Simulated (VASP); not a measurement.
# Atoms in CrB₂

CrB₂ (space group P6/mmm, No. 191); a = 3.026 Å and c = 3.115 Å. This is the relaxed structure, by PBEsol+U in VASP.

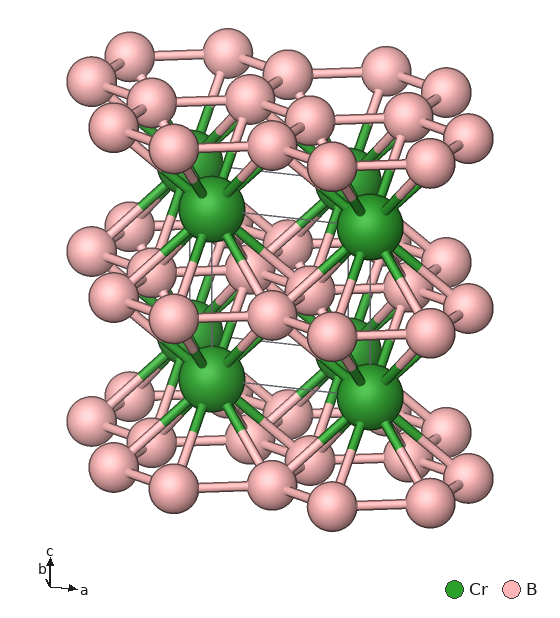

Atoms beyond the cell are drawn where they complete the neighbours of those inside.

Each Cr has twelve B neighbours, 2.34 Å away. Each B is bound to three B and six Cr. The bonds link all atoms into one three-dimensional net.

With 1 formula unit in a cell of 24.7 Å³ the density is 4.95 g/cm³.

Measured cost: 49 s on 8 MPI ranks of Intel Xeon 6975P-C (Granite Rapids), shared host (VASP, cell relaxation, PBEsol+U, spin-polarised, CrB2, 6 atoms, k-mesh 12×12×6, cutoff 450 eV).
